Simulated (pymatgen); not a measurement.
# TiN₂H₈F₆: X-ray and neutron lines compared

TiN₂H₈F₆, trigonal, space group P3̄m1 (No. 164); a = 5.920 Å and c = 4.702 Å. The two patterns below are simulations from the same structure, for Cu Kα₁ radiation (1.5406 Å) and neutrons of 1.5402 Å (without magnetic scattering). The axis Q = 4π sin θ/λ doesn’t depend on the wavelength, so lines of the same planes stand at the same place.

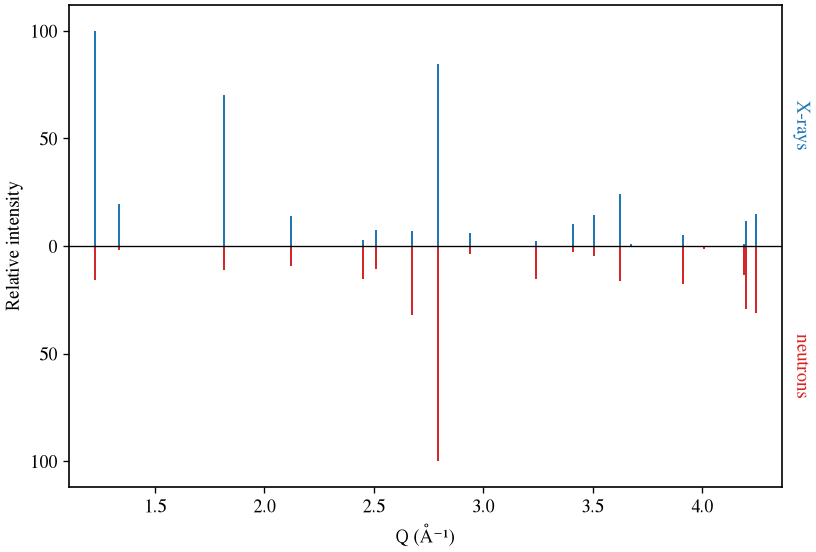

In the range that both cover, (100) (d = 5.127 Å) is the strongest line with X-rays and (201) (d = 2.251 Å) with neutrons. (002) goes from 7 % with X-rays to 32 % with neutrons. (100) goes from 100 % with X-rays to 16 % with neutrons. X-rays scatter from electrons, so Ti with 22 of them outweighs H with 1, and the atoms' scattering falls off towards high Q. Neutrons scatter from nuclei, without such a fall-off, and with scattering lengths that have nothing to do with the number of electrons: −3.4 fm for Ti, 5.7 fm for F, 9.4 fm for N and −3.7 fm for H. The negative sign of Ti and H means a phase opposite to that of the other nuclei. The X-ray pattern was computed with B factors of 0.3 to 0.6 Å², the neutron pattern with B factors of 0.7 to 1.1 Å². Both patterns are scaled to their strongest line in the range shown; lines under about 1 % are missing.

What the underlying runs cost (pymatgen, TiH8N2F6), all on 1 thread of Arm Neoverse V1, shared host:

| run | wall time |
| --- | --- |
| X-ray powder pattern | 1.6 s |
| neutron powder pattern | 1.6 s |
